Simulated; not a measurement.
# AlH5O4Si: one molecule under many settings, part 2 of 2

Gaussian basis; the settings change from run to run.

## 6. wB97M-V/cc-pVTZ-DK

Set apart from the defaults: multiplicity 3, density fitting with def2-universal-jkfit, a point charge of 1.00 e beside it, high accuracy.

Contents of in.yaml:

```yaml
crystal:
  periodic: [false, false, false]
  atoms:
    - {symbol: O, position_ang: [-1.498558, -1.251031, -0.511562]}
    - {symbol: Si, position_ang: [-0.414144, -0.486643, 0.439048]}
    - {symbol: O, position_ang: [0.799937, -1.530596, 0.759104]}
    - {symbol: O, position_ang: [-1.254811, -0.018855, 1.763674]}
    - {symbol: O, position_ang: [0.289381, 0.789878, -0.245501]}
    - {symbol: Al, position_ang: [1.326896, 1.500679, -1.374281]}
    - {symbol: H, position_ang: [-2.410049, -0.970905, -0.419873]}
    - {symbol: H, position_ang: [0.543328, -2.414830, 1.023560]}
    - {symbol: H, position_ang: [-0.854722, 0.654053, 2.315347]}
    - {symbol: H, position_ang: [1.884570, 2.932787, -1.011319]}
    - {symbol: H, position_ang: [1.653471, 0.738464, -2.717596]}
basis:
  gaussian: {orbitals: cc-pVTZ-DK, fitting: {mean_field: def2-universal-jkfit}, point_charges: [{charge: 1.00, position_ang: [6.295, -0.331, -0.437]}]}
magnetization: {spin_polarized: true, initial_magnetization: 2}
hamiltonian: {xc: {name: wB97M-V}}
accuracy: high
output: {forces: true}
```

Run with:

```
$ dft run in.yaml --threads 4 --pin off --events-out ev --progress --plain --max-ram 10444MiB
```

The program printed:

```text
Functional definition: wB97M-V
  name "wB97M-V"
  cite "Mardirossian & Head-Gordon, J. Chem. Phys. 144, 214110 (2016) doi:10.1063/1.4952647"
  cite "Becke, J. Chem. Phys. 107, 8554 (1997) doi:10.1063/1.475007"
  cite "Vydrov & Van Voorhis, J. Chem. Phys. 133, 244103 (2010) doi:10.1063/1.3521275"
  # Of w^i u^j: cxij and so on, Table III.
  parameter omega = 0.3/bohr
  parameter cx = 0.15
  parameter cx01 = 1.007
  parameter cx10 = 0.259
  parameter css00 = 0.443
  parameter css04 = -1.437
  parameter css10 = -4.535
  parameter css20 = -3.390
  parameter css43 = 4.278
  parameter cos00 = 1.000
  parameter cos10 = 1.358
  parameter cos20 = 2.924
  parameter cos21 = -8.812
  parameter cos60 = -1.390
  parameter cos61 = 9.142
  parameter b = 6.0
  parameter c = 0.01
  gx(w, u) = 1 - cx + cx01*u + cx10*w
  gss(w, u) = css00 + css04*u^4 + css10*w + css20*w^2 + css43*w^4*u^3
  gos(w, u) = cos00 + cos10*w + (cos20 + cos21*u)*w^2 + (cos60 + cos61*u)*w^6
  exchange = spin_sum(e_x_unif_sr(omega)*gx(b97_w, b97_u_x)) + cx*exact_x_sr(omega) + exact_x_lr(omega)
  correlation = spin_sum(e_c_pw_mod_same_spin*gss(b97_w, b97_u_same))
      + integral(e_c_pw_mod_opposite_spin*gos(b97_w_opposite, b97_u_opposite)) + vv10(b, c)
654 factors; integrals over basis functions are off by at most 1.2e0 eV
654 factors; integrals over basis functions are off by at most 5.7e-6 eV
mean field evaluation 1: about -22762.9379 eV, gradient 6.6e1 eV
mean field evaluation 2: about -22748.1854 eV, gradient 9.0e1 eV
mean field evaluation 4: about -22779.6472 eV, gradient 5.1e0 eV
mean field evaluation 8: about -22780.1278 eV, gradient 5.4e-1 eV
mean field evaluation 16: about -22780.1489 eV, gradient 4.4e-3 eV
mean field evaluation 32: about -22780.1489 eV, gradient 5.4e-6 eV
mean field -22780.14887510 eV, -837.1550302205 hartree, gradient 8.5e-8 eV, S^2 2.011693; 4 other end points of the search recorded, 0 dependent functions left out
the calculation of the forces begins
reference -22780.14888078 eV, -837.1550304291 hartree; 33, 31 occupied and 225, 227 virtual orbitals, 654 factors
Total energy: -22780.14888078 eV, -837.1550304291 hartree
Relativity: scalar
Atom 0 at    -1.498558    -1.251031    -0.511562 Å, force     0.115350    -0.023682    -0.172082 eV/Å
Atom 1 at    -0.414144    -0.486643     0.439048 Å, force    -0.763287    -0.617790     0.566554 eV/Å
Atom 2 at     0.799937    -1.530596     0.759104 Å, force     0.409352    -0.108930    -0.034888 eV/Å
Atom 3 at    -1.254811    -0.018855     1.763674 Å, force     0.069543     0.130888     0.034290 eV/Å
Atom 4 at     0.289381     0.789878    -0.245501 Å, force    -0.017224     0.414440    -0.391400 eV/Å
Atom 5 at     1.326896     1.500679    -1.374281 Å, force     0.368795    -0.622427     1.123716 eV/Å
Atom 6 at    -2.410049    -0.970905    -0.419873 Å, force    -0.076524     0.019531    -0.016461 eV/Å
Atom 7 at     0.543328    -2.414830     1.023560 Å, force    -0.081997    -0.027876     0.012444 eV/Å
Atom 8 at    -0.854722     0.654053     2.315347 Å, force    -0.044760     0.028020     0.096717 eV/Å
Atom 9 at     1.884570     2.932787    -1.011319 Å, force     0.163425     0.785669    -0.281217 eV/Å
Atom 10 at     1.653471     0.738464    -2.717596 Å, force     0.041898    -0.018421    -0.931053 eV/Å
Dipole moment:    -0.572135     0.219195     0.039590 e Å
```

Wall time 46 s (4 threads of Intel Xeon 6975P-C, shared host); peak memory 2 GiB.

Largest force 1.336 eV/Å, dipole 2.95 D, ⟨S²⟩ 2.012.

## 7. MP2/pcseg-2

This run has charge -1, multiplicity 2.

Edit in.yaml of step 6 so:

```diff
@@ -15,6 +15,7 @@
 basis:
-  gaussian: {orbitals: cc-pVTZ-DK, fitting: {mean_field: def2-universal-jkfit}, point_charges: [{charge: 1.00, position_ang: [6.295, -0.331, -0.437]}]}
-magnetization: {spin_polarized: true, initial_magnetization: 2}
-hamiltonian: {xc: {name: wB97M-V}}
-accuracy: high
+  gaussian: {orbitals: pcseg-2}
+total_charge: -1
+magnetization: {spin_polarized: true, initial_magnetization: 1}
+hamiltonian: {xc: {name: HF}}
+correlation: {method: mp2}
 output: {forces: true}
```

Same command.

The program printed, cut to the lines that bear on the results:

```text
Functional definition: HF
  name "HF"
  cite "Fock, Z. Phys. 61, 126 (1930) doi:10.1007/BF01340294"
  parent pbe
[...]
1574 factors; integrals over basis functions are off by at most 1.1e-3 eV
[...]
mean field -22683.71049660 eV, -833.6109851787 hartree, gradient 6.6e-6 eV, S^2 0.762181; 3 other end points of the search recorded, 0 dependent functions left out
14 core orbitals not correlated: weight in the atoms' cores, before any rotation towards them, 1.000 or more for the frozen orbitals, at most 0.000 for the correlated occupied ones
reference -22683.71049660 eV, -833.6109851787 hartree; 19, 18 occupied and 225, 226 virtual orbitals, 1574 factors
second order -30.85408183 eV of doubles, -0.00000000 eV of singles
[...]
Total energy: -22714.56457843 eV, -834.7448517724 hartree
Atom 0 at    -1.498558    -1.251031    -0.511562 Å, force    -0.624912    -0.544600    -0.039520 eV/Å
Atom 1 at    -0.414144    -0.486643     0.439048 Å, force     1.277826     1.810301    -1.189103 eV/Å
Atom 2 at     0.799937    -1.530596     0.759104 Å, force     0.091355    -0.711686     0.351521 eV/Å
Atom 3 at    -1.254811    -0.018855     1.763674 Å, force    -0.480218    -0.072297     0.737817 eV/Å
Atom 4 at     0.289381     0.789878    -0.245501 Å, force    -1.611466    -1.499845     1.676064 eV/Å
Atom 5 at     1.326896     1.500679    -1.374281 Å, force     1.078874     0.886097    -1.215960 eV/Å
Atom 6 at    -2.410049    -0.970905    -0.419873 Å, force     0.192650     0.069386    -0.028759 eV/Å
Atom 7 at     0.543328    -2.414830     1.023560 Å, force    -0.000574     0.117121    -0.047708 eV/Å
Atom 8 at    -0.854722     0.654053     2.315347 Å, force     0.053011    -0.053335    -0.239478 eV/Å
Atom 9 at     1.884570     2.932787    -1.011319 Å, force     0.023638     0.103470     0.066013 eV/Å
Atom 10 at     1.653471     0.738464    -2.717596 Å, force    -0.000184    -0.104611    -0.070889 eV/Å
Dipole moment:    -1.396480    -1.351625     1.532960 e Å
```

Wall time 14 s (4 threads of Intel Xeon 6975P-C, shared host); peak memory 1.1 GiB.

Largest force 2.767 eV/Å, ⟨S²⟩ 0.762.

## 8. CAM-B3LYP/def2-mTZVP

This run has D4 dispersion.

Edit in.yaml of step 7 so:

```diff
@@ -15,7 +15,4 @@
 basis:
-  gaussian: {orbitals: pcseg-2}
-total_charge: -1
-magnetization: {spin_polarized: true, initial_magnetization: 1}
-hamiltonian: {xc: {name: HF}}
-correlation: {method: mp2}
+  gaussian: {orbitals: def2-mTZVP}
+hamiltonian: {xc: {name: CAM-B3LYP}, dispersion: d4}
 output: {forces: true}
```

Launched as before.

The program printed, cut to the lines that bear on the results:

```text
Functional definition: CAM-B3LYP
  name "CAM-B3LYP"
  cite "Yanai, Tew & Handy, Chem. Phys. Lett. 393, 51 (2004) doi:10.1016/j.cplett.2004.06.011"
  cite "Iikura, Tsuneda, Yanai & Hirao, J. Chem. Phys. 115, 3540 (2001) doi:10.1063/1.1383587"
  cite "Becke, Phys. Rev. A 38, 3098 (1988) doi:10.1103/PhysRevA.38.3098"
  cite "Lee, Yang & Parr, Phys. Rev. B 37, 785 (1988) doi:10.1103/PhysRevB.37.785"
  cite "Vosko, Wilk & Nusair, Can. J. Phys. 58, 1200 (1980) doi:10.1139/p80-159"
[...]
  # Exact exchange under (alpha + beta erf(omega r))/r, Becke's under what is left of 1/r.
[...]
1299 factors; their error is unknown
450 factors; integrals over basis functions are off by at most 1.9e-5 eV
[...]
mean field -22752.23989592 eV, -836.1293941529 hartree, gradient 5.6e-5 eV, S^2 0.000000; 0 other end points of the search recorded, 0 dependent functions left out
[...]
Atom 1 at    -0.414144    -0.486643     0.439048 Å, force     0.028974     0.021809    -0.026076 eV/Å
Atom 2 at     0.799937    -1.530596     0.759104 Å, force     0.168722     0.078870    -0.031130 eV/Å
Atom 3 at    -1.254811    -0.018855     1.763674 Å, force    -0.170413    -0.109820     0.005895 eV/Å
Atom 4 at     0.289381     0.789878    -0.245501 Å, force     0.067579     0.121933    -0.037686 eV/Å
Atom 5 at     1.326896     1.500679    -1.374281 Å, force     0.120099     0.116261    -0.128587 eV/Å
Atom 6 at    -2.410049    -0.970905    -0.419873 Å, force    -0.274766     0.026915    -0.010758 eV/Å
Atom 7 at     0.543328    -2.414830     1.023560 Å, force    -0.011801    -0.270296     0.082119 eV/Å
Atom 8 at    -0.854722     0.654053     2.315347 Å, force     0.061674     0.195917     0.184674 eV/Å
Atom 9 at     1.884570     2.932787    -1.011319 Å, force    -0.038082    -0.096713    -0.023394 eV/Å
Atom 10 at     1.653471     0.738464    -2.717596 Å, force    -0.023778     0.042469     0.089768 eV/Å
Dipole moment:    -0.108965     0.134752     0.141874 e Å
```

Wall time 1.7 s (4 threads of Intel Xeon 6975P-C, shared host); peak memory 0.52 GiB.

Largest force 0.283 eV/Å, dipole 1.08 D.

## 9. B2GP-PLYP/cc-pVTZ-DK

Edit in.yaml of step 8 so:

```diff
@@ -15,4 +15,4 @@
 basis:
-  gaussian: {orbitals: def2-mTZVP}
-hamiltonian: {xc: {name: CAM-B3LYP}, dispersion: d4}
+  gaussian: {orbitals: cc-pVTZ-DK}
+hamiltonian: {xc: {name: B2GP-PLYP}}
 output: {forces: true}
```

Launched as before.

The program printed, cut to the lines that bear on the results:

```text
Functional definition: B2GP-PLYP
  name "B2GP-PLYP"
  cite "Karton, Tarnopolsky, Lamère, Schatz & Martin, J. Phys. Chem. A 112, 12868 (2008) doi:10.1021/jp801805p"
  cite "Becke, Phys. Rev. A 38, 3098 (1988) doi:10.1103/PhysRevA.38.3098"
  cite "Lee, Yang & Parr, Phys. Rev. B 37, 785 (1988) doi:10.1103/PhysRevB.37.785"
[...]
1534 factors; integrals over basis functions are off by at most 1.1e-3 eV
[...]
mean field -22761.30987124 eV, -836.4627095981 hartree, gradient 7.0e-6 eV, S^2 0.000000; 0 other end points of the search recorded, 0 dependent functions left out
14 core orbitals not correlated: weight in the atoms' cores, before any rotation towards them, 1.000 or more for the frozen orbitals, at most 0.000 for the correlated occupied ones
reference -22761.31001530 eV, -836.4627148923 hartree; 18, 18 occupied and 226, 226 virtual orbitals, 1534 factors
[...]
Atom 1 at    -0.414144    -0.486643     0.439048 Å, force    -0.054818    -0.021465     0.060276 eV/Å
Atom 2 at     0.799937    -1.530596     0.759104 Å, force     0.145798    -0.244757     0.062992 eV/Å
Atom 3 at    -1.254811    -0.018855     1.763674 Å, force    -0.070410     0.139820     0.246854 eV/Å
Atom 4 at     0.289381     0.789878    -0.245501 Å, force    -0.014100     0.103302     0.029896 eV/Å
Atom 5 at     1.326896     1.500679    -1.374281 Å, force     0.203600     0.154721    -0.221418 eV/Å
Atom 6 at    -2.410049    -0.970905    -0.419873 Å, force     0.121728    -0.029687    -0.015035 eV/Å
Atom 7 at     0.543328    -2.414830     1.023560 Å, force     0.026698     0.107271    -0.030302 eV/Å
Atom 8 at    -0.854722     0.654053     2.315347 Å, force    -0.043580    -0.086925    -0.072502 eV/Å
Atom 9 at     1.884570     2.932787    -1.011319 Å, force    -0.036953    -0.113273    -0.041940 eV/Å
Atom 10 at     1.653471     0.738464    -2.717596 Å, force    -0.017912     0.068152     0.101220 eV/Å
Dipole moment:    -0.120953     0.112599     0.155296 e Å
```

Run time: 8.5 s. Hardware: 4 threads of Intel Xeon 6975P-C, shared host; peak memory 0.86 GiB.

Largest force 0.338 eV/Å, dipole 1.09 D.

## 10. The runs in one table

```tsv
level	charge	multiplicity	geometry	functions	energy (eV)	time
MP2/pcseg-2	0	1	relaxed	258	-22715.247	2.4 s
revPBE0/def2-TZVPP	0	1	relaxed	278	-22748.625	14 s
revPBE/pcseg-2	0	1	relaxed	258	-22750.015	1.5 s
RPBE/6-31++G**	0	1	relaxed	152	-22748.943	1.1 s
wB97M-V/cc-pVTZ-DK	0	3	relaxed, point charge	258	-22780.149	46 s
MP2/pcseg-2	-1	2	relaxed	258	-22714.565	14 s
CAM-B3LYP/def2-mTZVP	0	1	relaxed	155	-22752.462	1.7 s
B2GP-PLYP/cc-pVTZ-DK	0	1	relaxed	258	-22774.127	8.5 s
```

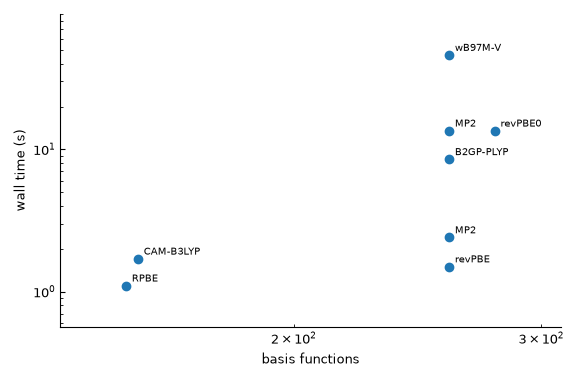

Wall time against the number of basis functions (shared host).

## 11. Outcome

This closing draws on all 2 parts.

| quantity | value |
| --- | --- |
| runs | 8 |
| quickest | RPBE/6-31++G**, 1.1 s |
| slowest | wB97M-V/cc-pVTZ-DK, 46 s |
| spread of total energies, same state and geometry | 58.9 eV |
| dipole, same state and geometry | 1.04 to 1.12 D |

What this shows: Run time spans a factor of 42, from RPBE/6-31++G** to wB97M-V/cc-pVTZ-DK. The jobs differ in tasks and options as well as level. The totals spread over 59 eV; they can't be compared across methods or bases. Some of these runs are scalar-relativistic and others not, which shifts the totals of all-electron atoms past neon by several eV an atom and more; core potentials, where a basis has them, take the core out of the total altogether. At the PBE0-D4/def2-TZVP geometry and in the same state, the sound runs without point charges leave forces up to 1.17 eV/Å (RPBE/6-31++G**). At that geometry and state the dipole changes by 7 % between the lowest and highest value.
